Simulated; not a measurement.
Single-point calculation, with input and output: Al

The run: single-point calculation of Al (C2/m, 2 atoms in the cell). Method and program: DFT r2SCAN, scalar-relativistic, plane waves, PAW, no spin polarisation.

The structure derives from a Materials Project entry. It belongs to a series of runs on one base structure; here: band edges of the strained film's bulk. Figures and captions count atoms from 1; the log counts them from 0 in places.

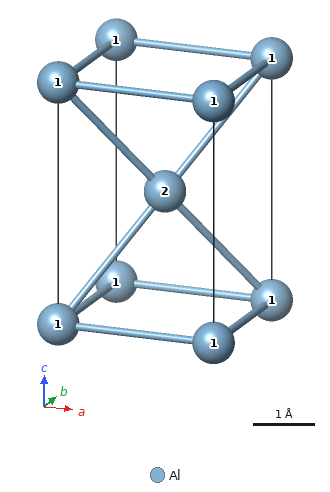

*The structure (ball-and-stick view of the reduced cell, seen slightly off an axis; atoms are numbered from 1 in the order of the input).*

The input:
```yaml
crystal:
  lattice:
    - [4.1772209804, 0.0, 0.0085394285]
    - [0.0, 4.1772297089, 0.0]
    - [-2.0847448077, 0.0, 1.926840523]
  atoms:
    - { symbol: Al, position: [0.0, 0.0, 0.0] }
    - { symbol: Al, position: [0.5, 0.5, 0.0] }
basis:
  ecutwfc: 500
kpoints:
  mp_grid: { grid: [8, 8, 18] }
hamiltonian:
  xc: r2scan
scf:
  occupations: { method: gaussian, width: 0.1 }
output:
  forces: true
  stress: true
  eigenvalues: true
```

Launched with:
```bash
dft run input.yaml --threads 8 --pin off --max-ram 20480MiB --backend cpu --events-out ev --progress --plain --runs-dir out
```

Log:
```
Engine: dft, aarch64-unknown-linux-gnu
Pseudopotentials: kind: paw
Pseudopotential: Al, paw, valence charge 3, recommended cutoff 500 eV (meta_gga), Al.paw
Functional definition: r2SCAN
  parameter k0 = 0.174
  parameter k1 = 0.065
  parameter a1 = 4.9479
  exchange = r2scan_x(k0 = k0, k1 = k1, a1 = a1)
  correlation = r2scan_c
Crystal: 2 atoms, lattice volume = 33.696 Å³
Basis set: ecut = 500 eV, 837 PW (Γ), exchange–correlation on 128×128×96 points (64 copies of the dense FFT grid, shifted against one another)
Bands: 7, of which v1, the nominal top of the filled ones, is band 3 counted from 1 (2 counted from 0)
Symmetry: 8 space group operations
Space group: C2/m (ITA 12), of the structure as read, at distance tolerance 3.2e-5 Å
k-points: 370 of 1152
Non-local potential: Al, projectors of the file, l = 0: 2, l = 1: 2, l = 2: 1
PAW form: soft (Blöchl's): semilocal exchange-correlation on the pseudo side does not see the compensation charge
PAW frozen core: Al, regenerated for the run's functional (the file was generated under x = pbe(κ = 0.804, μ = 0.2195149727645171), c = pbe(β = 0.06672455060314922))
PAW one-centre angular grid: Al, 302 points (default); XC on 160 Gauss nodes
Initial density: superposition of atomic densities (neutral atoms: chi_scale 0, normalization atom), corrected by the library's trained network
Initial wavefunctions: pseudopotential atomic-orbital guess
Functional: x = r2scan, c = r2scan; τ floored in thin density (d = 2e-4 eV/Å³)
SCF iter   1: F=—  HF=-1080.745979 eV  |F-HF|=—  |Δ(HF+E_count)|=         —  Δρ=3.53e-3  dr2=4.76e-3  dr2_τ=7.77e-3  ethr=1.77e-3  ⟨swp⟩=5.1  Hψ=20567  notcnv=0
preconditioner: auto → none  [metal: Δε(μ)=0.006 eV  Ē_g=9.474 eV  σ=0.100 eV  W_gap=0.03  n_scr=2 (ndim 8)  ℏωp=15.7 eV  f_vac=0.000  D(μ)=0.77/eV (n_scr^D=2)  sad-step TF]
SCF iter   2: F=—  HF=-1080.761683 eV  |F-HF|=—  |Δ(HF+E_count)|=   1.57e-2  Δρ=2.97e-3  dr2=3.40e-3  dr2_τ=8.94e-6  ethr=7.93e-5  ⟨swp⟩=2.0  Hψ=8061  notcnv=0  defer=74
SCF iter   3: F=—  HF=-1080.761046 eV  |F-HF|=—  |Δ(HF+E_count)|=   6.37e-4  Δρ=2.65e-4  dr2=9.47e-6  dr2_τ=2.23e-6  ethr=5.66e-5  ⟨swp⟩=1.0  Hψ=2516  notcnv=0  defer=74
SCF iter   4: F=—  HF=-1080.761112 eV  |F-HF|=—  |Δ(HF+E_count)|=   6.65e-5  Δρ=1.38e-4  dr2=6.56e-6  dr2_τ=1.34e-7  ethr=1.58e-7  ⟨swp⟩=2.0  Hψ=3652  notcnv=0  defer=74
iter 5 did not close the SCF: its close was put off for the readings that it lacked (scf_convergence_deferred on its scf_iter line)
SCF iter   5: F=-1080.761111 eV  HF=-1080.761111 eV  |F-HF|=5.73e-8  |Δ(HF+E_count)|=   6.99e-7  Δρ=1.29e-5  dr2=2.76e-8  dr2_τ=6.71e-10  ethr=1.09e-7  ⟨swp⟩=2.1  Hψ=3643  notcnv=0  defer=74
SCF iter   6: F=-1080.761111 eV  HF=-1080.761111 eV  |F-HF|=2.14e-9  |Δ(HF+E_count)|=   6.02e-8  Δρ=3.97e-6  dr2=4.52e-9  dr2_τ=2.59e-11  ethr=4.60e-10  ⟨swp⟩=2.8  Hψ=9906  notcnv=0
SCF 1 converged in 6 iterations: F = -1080.761111 eV  dr2 = 4.52e-9
  greatest PAW one-centre occupation: 0.437 electrons in one spin orbital (limit 2), on the Al atom at site 1 (counted from 0), in its partial waves of l = 0
SCF converged after 6 iterations
Free energy (F): -1080.761111 eV
Harris-Foulkes:  -1080.761111 eV  (|F-HF|=2.14e-9)
Internal energy: -1080.757291 eV  (E = F + TS)
E sigma→0 (E₀):  -1080.759201 eV
Entropy (-TS):   -0.003820 eV (-1.910 meV/atom)
Fermi energy:    7.721342 eV
--- Per-component energies (eV) ---
  E_band       = 18.650119
  E_kinetic    = 45.286055
  E_local      = 19.887781  (includes V_loc(G=0)·N_el)
  E_nonlocal   = 19.054439
  E_hartree    = 0.212250
  E_xc         = -73.027290
  E_vxc        = -61.788862  (∫ρ·V_xc dr)
  E_paw        = -946.048213  (= ΣΔE_a)
  E_vpaw       = -6.657405  (= ΣTr[D̂ρ^β])
  E_aug_tail   = -0.000001  (compensation charges beyond the density's cutoff)
  E_vtau       = 2.443601  (kinetic-family band-sum trace: ∫τ·v_τ [+ j·A + Jᵃ·Aᵃ] dr)
  E_ewald      = -146.002095
  E_core_change = -0.120216  (= ΣΔE_core)
  E_smearing   = -0.003820  (= −TS)
  E_closure    = 0.000000  (closes the sum)
  Σ components = -1080.761111   (vs F -1080.761111, Δ=0.00e0)
--- Forces (eV/Å), atoms counted from 1 ---
  atom   1  Al    -0.00000000     0.00000000     0.00000000
  atom   2  Al    -0.00000000     0.00000000     0.00000000
  max |Σ_I F_I| component: 1.97e-31 eV/Å
--- Stress (GPa, compression-positive) ---
       -6.469523       0.000000      -0.016166
        0.000000      -5.948954       0.000000
       -0.016166       0.000000       0.031522
  P = ⅓ Tr σ = -4.1290 GPa (-41.290 kbar)
--- Band table (eV; the first three rows and the last of 370) ---
  k-point 0: bands = ["-3.9337", "4.2541", "5.5710", "13.6216", "13.9599", "14.5088", "17.9640"]
  k-point 1: bands = ["-3.8035", "4.3745", "5.6953", "11.9554", "13.1479", "16.3971", "18.9831"]
  k-point 2: bands = ["-3.4137", "4.7357", "6.0634", "10.1607", "11.6714", "18.0957", "18.0993"]
  k-point 369: bands = ["2.8650", "2.8650", "3.3067", "3.3067", "18.8226", "18.8226", "18.8709"]
```

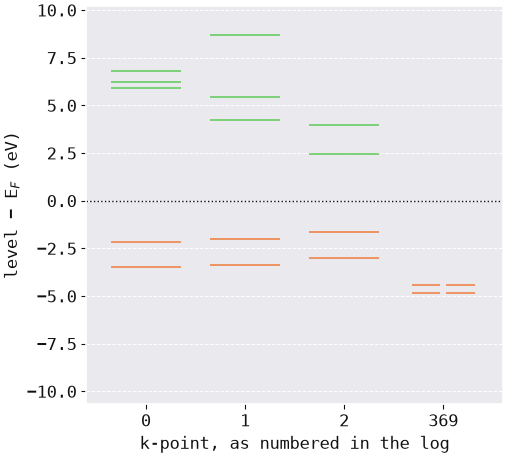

*Kohn–Sham levels near the Fermi level (dotted) at the few k-points that the log prints; levels within 0.02 eV of each other stand side by side.*

The system is metallic on the full mesh.

Results in brief:

```tsv
quantity	value
outcome	converged
space group (tolerance 0.01 Å)	C2/m (12)
electrons treated	6
free energy	−1080.7611 eV
Fermi energy	7.721 eV
gap on the k-point mesh	none (metallic)
pressure	−4.13 GPa
largest force (length of the vector)	under 0.001 eV/Å
hardware	8 threads of Arm Neoverse V2, 24 GiB of memory available, shared host
wall time	1.6 s (CPU time 11 s)
peak memory	0.53 GiB
```
